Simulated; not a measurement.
# Angle-resolved view of trilayer T-VS2, part 2 of 4

Aim: the bands that angle-resolved photoemission would see on trilayer T-VS2, and the vacuum level.

DFT, PBEsol, plane-wave PAW, default files, scalar-relativistic.

So far. Step 2 (The crystal that the slab is cut from): The run ends at a pressure of -5.29 GPa, with forces up to 0.082 eV/Å.

## Step 3: Relaxation

System of this step: VS2. The cell holds 9 atoms: 6 S and 3 V. Its edges and angles: a = 3.269 Å, b = 3.269 Å, c = 30.129 Å, α = 90.0°, β = 90.0°, γ = 120.0°. It derives from VS2. How the cell was made: sheets cut from a layered crystal; 3 sheets. Regions: L1, 1 atom (1 S); L2, 1 atom (1 V); L3, 1 atom (1 S); mid, 1 atom (1 V); rest, 5 atoms (4 S and 1 V). Vacuum lies along c.

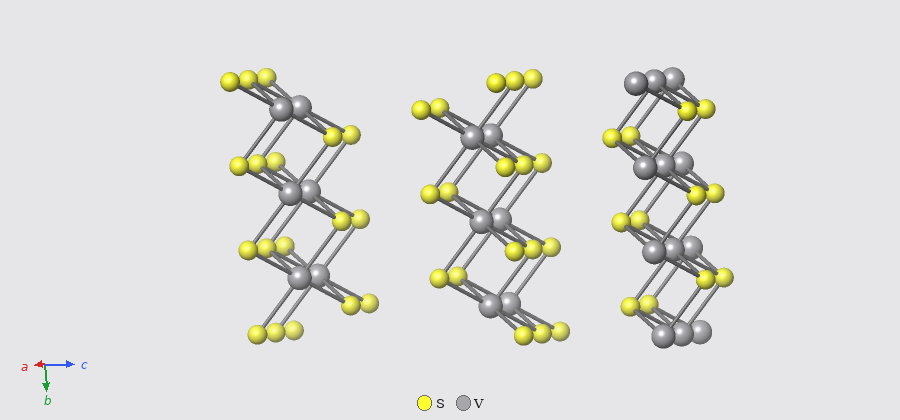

The cell of this step (sulfur yellow, vanadium grey). Bonds to atoms that aren't drawn are left out. 2×3×1 cells are drawn. Some periodic images of atoms are drawn too.

The cut or typed positions aren't at rest, and spectra shift with geometry, so the relaxation comes first. A dispersion term is on, which sets the spacing of the sheets.

File input.yaml:

```yaml
crystal:
  lattice:
    - [3.268549883, 0.0, 0.0]
    - [-1.634274942, 2.830647232, 0.0]
    - [0.0, 0.0, 30.1288264768]
  atoms:
    - { symbol: S, position: [0.666666667, 0.333333333, 0.751068964] }
    - { symbol: V, position: [0.0, 0.0, 0.703836088], spin: 2.0 }
    - { symbol: S, position: [0.333333333, 0.666666667, 0.656603212] }
    - { symbol: S, position: [0.0, 0.0, 0.547232876] }
    - { symbol: V, position: [0.333333333, 0.666666667, 0.5], spin: 2.0 }
    - { symbol: S, position: [0.666666667, 0.333333333, 0.452767124] }
    - { symbol: S, position: [0.333333333, 0.666666667, 0.343396788] }
    - { symbol: V, position: [0.666666667, 0.333333333, 0.296163912], spin: 2.0 }
    - { symbol: S, position: [0.0, 0.0, 0.248931036] }
magnetization:
  spin_polarized: true
kpoints:
  mp_grid: { grid: [12, 12, 1] }
scf:
  occupations: { method: fermi_dirac, width: 0.05 }
  n_extra_bands: 9
hamiltonian:
  xc: pbesol
  pseudopotentials: { kind: paw }
  dispersion: d3bj
output:
  forces: true
  write_potential: true
  volumetric_format: []
relax:
  f_tol: 0.03
  max_steps: 45
```

On the command line:

```bash
> dft run input.yaml --threads 4 --pin off --max-ram 8192MiB --backend cpu --events-out ev --progress --plain --runs-dir out
```

Numbers of over 12 decimals in the logs are rounded to 6 here.

The program printed:

```text
[...]
Crystal: 9 atoms, lattice volume = 278.755 Å³
Basis set: ecut = 420 eV, 5537 PW (Γ), exchange–correlation on 48×48×432 points (8 copies of the dense FFT grid, shifted against one another)
Bands: 47, of which v1, the nominal top of the filled ones, is band 38 counted from 1 (37 counted from 0)
Symmetry: 12 space group operations
[...]
k-points: 19 of 144
[...]
Starting moments: Σ|m| = 6 μB on 3 of 9 sites
[...]
SCF iter   1: F=—  HF=-13977.733955 eV  |F-HF|=—  |Δ(HF+E_count)|=         —  Δρ=4.31e-2 (↑4.31e-2 ↓1.98e-2)  dr2=7.45e0  dr2_m=1.33e0  M=3.000 μB ∫|m|=4.489 μB  β_m=0.30  ethr=3.10e-3  ⟨swp⟩=7.4  Hψ=7700  notcnv=0
[...]
spin=Collinear: LDOS preconditioning applied to the charge; magnetization (m = ρ↑ − ρ↓) channel mixes plain (no charge-response kernel on spin).
SCF iter   2: F=—  HF=-13975.674951 eV  |F-HF|=—  |Δ(HF+E_count)|=    2.06e0  Δρ=2.53e-2 (↑2.53e-2 ↓1.30e-2)  dr2=1.97e0  dr2_m=5.88e-1  M=3.003 μB ∫|m|=4.542 μB  β_m=0.45  ethr=3.10e-3  ⟨swp⟩=2.1  Hψ=3156  notcnv=0  defer=37
[...]
SCF iter  11: F=-13975.785127 eV  HF=-13975.785128 eV  |F-HF|=1.29e-6  |Δ(HF+E_count)|=   3.88e-7  Δρ=8.48e-6 (↑8.27e-6 ↓8.48e-6)  dr2=1.44e-6  dr2_m=2.18e-8  M=1.707 μB ∫|m|=2.193 μB  ethr=2.86e-9  ⟨swp⟩=8.1  Hψ=14323  notcnv=0
SCF 1 converged in 11 iterations: F = -13975.785127 eV  dr2 = 1.44e-6
[...]
relax step   1: F+E_penalty+E_count = -13975.78512666 eV  Δ(F+E_penalty+E_count) = +0.000e0 eV  max|allowed force component| = 1.708e-1 eV/Å  Δτ_max = 0.0000 Å  (11 SCF iters, dr2 threshold 2.25e-5 eV, accepted)
[...]
Starting moments: Σ|m| = 6 μB on 3 of 9 sites; this step starts from the density that it was given
[...]
iter 1 solved again at ethr=7.08e-4 eV; its pass at ethr=3.10e-3 eV (dr2=5.31e-1 eV) is discarded
[...]
SCF iter  11: F=-13975.859927 eV  HF=-13975.859927 eV  |F-HF|=1.02e-7  |Δ(HF+E_count)|=   7.86e-8  Δρ=3.31e-6 (↑3.02e-6 ↓3.31e-6)  dr2=1.40e-7  dr2_m=1.05e-8  M=1.715 μB ∫|m|=2.189 μB  ethr=1.27e-9  ⟨swp⟩=7.9  Hψ=13298  notcnv=0
SCF 2 converged in 11 iterations: F = -13975.859927 eV  dr2 = 1.40e-7
relax step   2: F+E_penalty+E_count = -13975.85992650 eV  Δ(F+E_penalty+E_count) = -7.480e-2 eV  max|allowed force component| = 9.525e-2 eV/Å  Δτ_max = 0.1913 Å  (11 SCF iters, dr2 threshold 1.82e-6 eV, accepted)
[...]
SCF iter  13: F=-13975.926241 eV  HF=-13975.926241 eV  |F-HF|=6.06e-9  |Δ(HF+E_count)|=  9.77e-10  Δρ=7.13e-7 (↑7.13e-7 ↓4.33e-7)  dr2=7.19e-9  dr2_m=5.00e-10  M=1.714 μB ∫|m|=2.187 μB  ethr=1.33e-10  ⟨swp⟩=8.7  Hψ=10996  notcnv=0
SCF 3 converged in 13 iterations: F = -13975.926241 eV  dr2 = 7.19e-9
relax step   3: F+E_penalty+E_count = -13975.92624087 eV  Δ(F+E_penalty+E_count) = -6.631e-2 eV  max|allowed force component| = 6.588e-2 eV/Å  Δτ_max = 0.1959 Å  (13 SCF iters, accepted)
[...]
relax step   4: F+E_penalty+E_count = -13975.96408115 eV  Δ(F+E_penalty+E_count) = -3.784e-2 eV  max|allowed force component| = 4.065e-2 eV/Å  Δτ_max = 0.1937 Å  (10 SCF iters, dr2 threshold 1.35e-6 eV, accepted)
[...]
relax step   5: F+E_penalty+E_count = -13975.96514668 eV  Δ(F+E_penalty+E_count) = -1.066e-3 eV  max|allowed force component| = 2.601e-2 eV/Å  Δτ_max = 0.0134 Å  (6 SCF iters, accepted)
SCF iter   1: F=—  HF=-13975.956312 eV  |F-HF|=—  |Δ(HF+E_count)|=         —  Δρ=4.46e-3 (↑4.46e-3 ↓3.20e-3)  dr2=3.06e-2  dr2_m=3.23e-2  M=1.700 μB ∫|m|=2.165 μB  β_m=0.65  ethr=4.06e-4  ⟨swp⟩=4.0  Hψ=4222  notcnv=0  defer=7
[...]
SCF iter   8: F=-13975.966630 eV  HF=-13975.966630 eV  |F-HF|=8.32e-8  |Δ(HF+E_count)|=   4.46e-8  Δρ=2.26e-6 (↑1.88e-6 ↓2.26e-6)  dr2=9.93e-8  dr2_m=1.54e-9  M=1.711 μB ∫|m|=2.176 μB  ethr=1.33e-10  ⟨swp⟩=10.0  Hψ=12540  notcnv=0
SCF 6 converged in 8 iterations: F = -13975.966630 eV  dr2 = 9.93e-8
relax step   6: F+E_penalty+E_count = -13975.96662991 eV  Δ(F+E_penalty+E_count) = -1.483e-3 eV  max|allowed force component| = 3.292e-3 eV/Å  Δτ_max = 0.0456 Å  (8 SCF iters, accepted)
NSCF: frozen V_eff on 19 k-points
the band table was solved once a step of the walk had ended and its energy, with any forces and stress, was formed, with the checks that follow a solve (8352 applications of the Hamiltonian). They found nothing against the state; the energy, forces and stress were not computed again (output.eigenvalues in the input reference)
WARN: The output density's exchange-correlation potential varies sharply where the density is thin. Do not read a vacuum level from v_tot or v_xc, or from such a field of the output density. On a cell that repeats whose density bears no net charge and no dipole along the vacuum's axis use v_es (v_loc + v_h of the components); under efield.dipole_correction with no amplitude use v_es + v_field, which holds any externa [...]
an SCF from ferrimagnetic starting moments (0.00, -2.00, 0.00, 0.00, 2.00, 0.00, 0.00, 2.00, 0.00 Bohr magnetons, atom by atom) was not made, so that it is not known whether that order lies lower: the deck asks for what bars it, or types moments that do (magnetization.spin_polarized, in the input reference, names some of the keys), or the run goes by scf.lower_state_search: light, the default, which as a rule tries one only behind a close that has lost an order of both signs, or on which an open d or half-filled 4f shell of a PAW file has lost a moment that was set nearer to Hund's than to what is left; [rest of the remark cut]
SCF converged after 8 iterations
Magnetization: 1.7114 μB (38.3557 up, 36.6443 down)
Absolute magnetization: 2.1756 μB (∫|ρ↑−ρ↓|, with the PAW one-centre terms)
[...]
Per-site moments (μB) at R_I (Å): [(-0.025569, 0.973012), (0.516693, 0.969197), (-0.023129, 0.969197), (-0.024758, 0.970079), (0.511556, 0.970079), (-0.024758, 0.970079), (-0.023129, 0.969197), (0.516693, 0.969197), (-0.025569, 0.973012)]
Free energy (F): -13975.966630 eV
[...]
Internal energy: -13975.921869 eV  (E = F + TS)
E sigma→0 (E₀):  -13975.944249 eV
Entropy (-TS):   -0.044761 eV (-4.973 meV/atom)
Fermi energy:    2.517791 eV
[...]
--- Forces (eV/Å), atoms counted from 1 ---
  atom   1  S     -0.00000000     0.00000000     0.00025371
  atom   2  V     -0.00000000    -0.00000000     0.00037307
  atom   3  S      0.00000000    -0.00000000     0.00149476
  atom   4  S     -0.00000000     0.00000000    -0.00329186
  atom   5  V      0.00000000    -0.00000000     0.00000000
  atom   6  S     -0.00000000    -0.00000000     0.00329186
  atom   7  S      0.00000000     0.00000000    -0.00149476
  atom   8  V      0.00000000     0.00000000    -0.00037307
  atom   9  S      0.00000000    -0.00000000    -0.00025371
  max |Σ_I F_I| component: 1.27e-17 eV/Å
--- Band table (eV; the first three rows and the last of 38) ---
  k-point 0 ↑: bands = [... 34 lower, 2.0055, 2.0055, 2.5362, 2.5733, 2.5733, 2.6901, 2.6901, 2.7659, ... 5 higher]
  k-point 1 ↑: bands = [... 34 lower, 1.7267, 1.9100, 2.3606, 2.3830, 2.4620, 2.8540, 2.9482, 2.9818, ... 5 higher]
  k-point 2 ↑: bands = [... 34 lower, 1.3383, 1.8821, 2.1532, 2.2132, 2.3052, 3.1389, 3.1759, 3.2306, ... 5 higher]
  k-point 18 ↓: bands = [... 34 lower, 0.0420, 0.1859, 3.3745, 3.3850, 3.3850, 3.6309, 3.6309, 3.7318, ... 5 higher]
--- Relaxed structure (6 steps of the walk, 6 accepted, 0 SCFs on fresh bases) ---
  F+E_penalty+E_count = -13975.96662991 eV   max|allowed force component| = 3.292e-3 eV/Å
  atoms:
    - { symbol: S, position: [0.666667, 0.333333, 0.729898] }
    - { symbol: V, position: [0, 0, 0.682926] }
    - { symbol: S, position: [0.333333, 0.666667, 0.636467] }
    - { symbol: S, position: [0, 0, 0.546578] }
    - { symbol: V, position: [0.333333, 0.666667, 0.500000] }
    - { symbol: S, position: [0.666667, 0.333333, 0.453422] }
    - { symbol: S, position: [0.333333, 0.666667, 0.363533] }
    - { symbol: V, position: [0.666667, 0.333333, 0.317074] }
    - { symbol: S, position: [0, 0, 0.270102] }
```

Elapsed: 53 s, on 4 threads of Arm Neoverse V2, shared host; peak memory 1 GiB; 3.4 min of CPU time.

The steps of the relaxation:

```tsv
step	energy less that of the first step (eV)	largest force component (eV/Å)
1	0.0000	0.1708
2	-0.0748	0.0953
3	-0.1411	0.0659
4	-0.1790	0.0406
5	-0.1800	0.0260
6	-0.1815	0.0033
```

The run keeps the 12 symmetry operations that it works with, so distortions that break them were not tested.

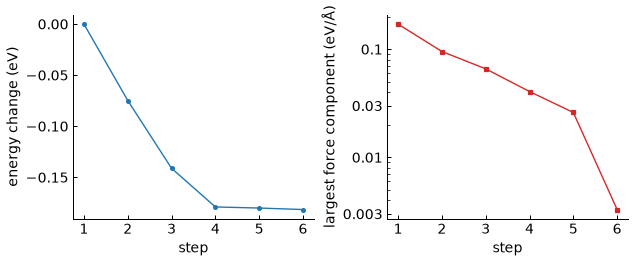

Energy and largest force along the relaxation.

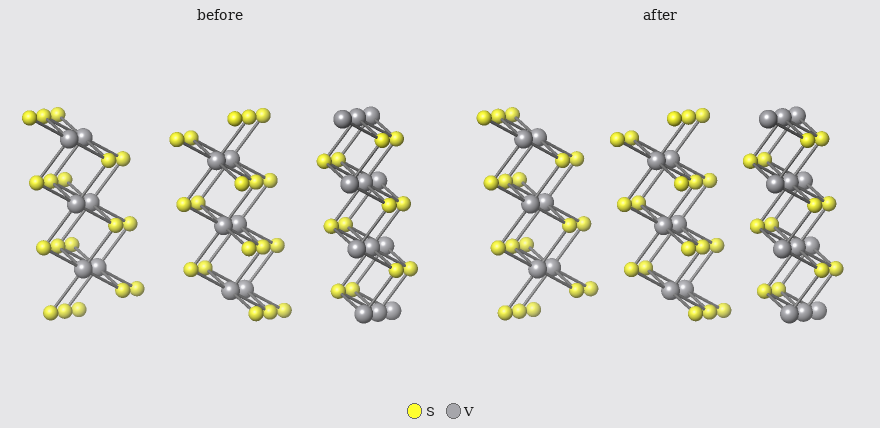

The structure before and after the relaxation, drawn at the same scale. Bonds to atoms that aren't drawn are left out.

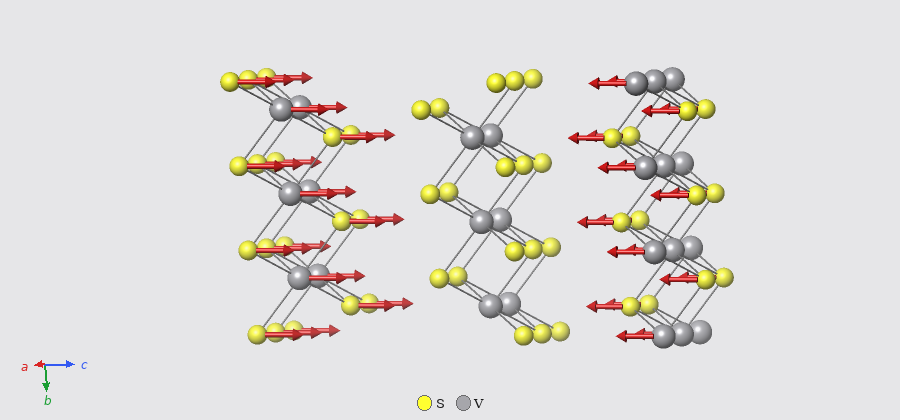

Displacements in the relaxation, exaggerated; the longest in the cell stands for 0.64 Å. Bonds to atoms that aren't drawn are left out. 2×3×1 cells are drawn. Some periodic images of atoms are drawn too.

The atoms that moved most (Å):

```tsv
atom	dx	dy	dz	length
S1	0.000	0.000	-0.638	0.638
S9	0.000	0.000	0.638	0.638
V2	0.000	0.000	-0.630	0.630
V8	0.000	0.000	0.630	0.630
S3	0.000	0.000	-0.607	0.607
S7	0.000	0.000	0.607	0.607
S4	0.000	0.000	-0.020	0.020
S6	0.000	0.000	0.020	0.020
```

This step gave:

| Item | Value |
| --- | --- |
| free energy | -13975.9666 eV |
| energy at zero smearing | -13975.9442 eV |
| smearing term TS | 0.04476 eV |
| Fermi energy | 2.518 eV |
| magnetization | 1.711 μB |
| absolute magnetization | 2.176 μB |
| work function, upper face | 5.666 eV |
| work function, lower face | 5.666 eV |

Moves this large partly reflect the lattice, which isn't this functional's own: the parent crystal stands at -5.3 GPa.

[end of part 2 of 4]

[Logs are printed without paths, hosts, clocks, repeated set-up lines and the standing remarks that a program may print on its own settings, such as how far it seeks lower states.]

[Hosts, paths, dates, database ids (printed as entryN), source tags and the programs' standing remarks are cut or masked in the printed files.]

[Maps of the electrostatic potential energy from the program leave out the sawtooth potential of an applied field or a dipole correction, so their vacuum need not be flat; work functions include it.]
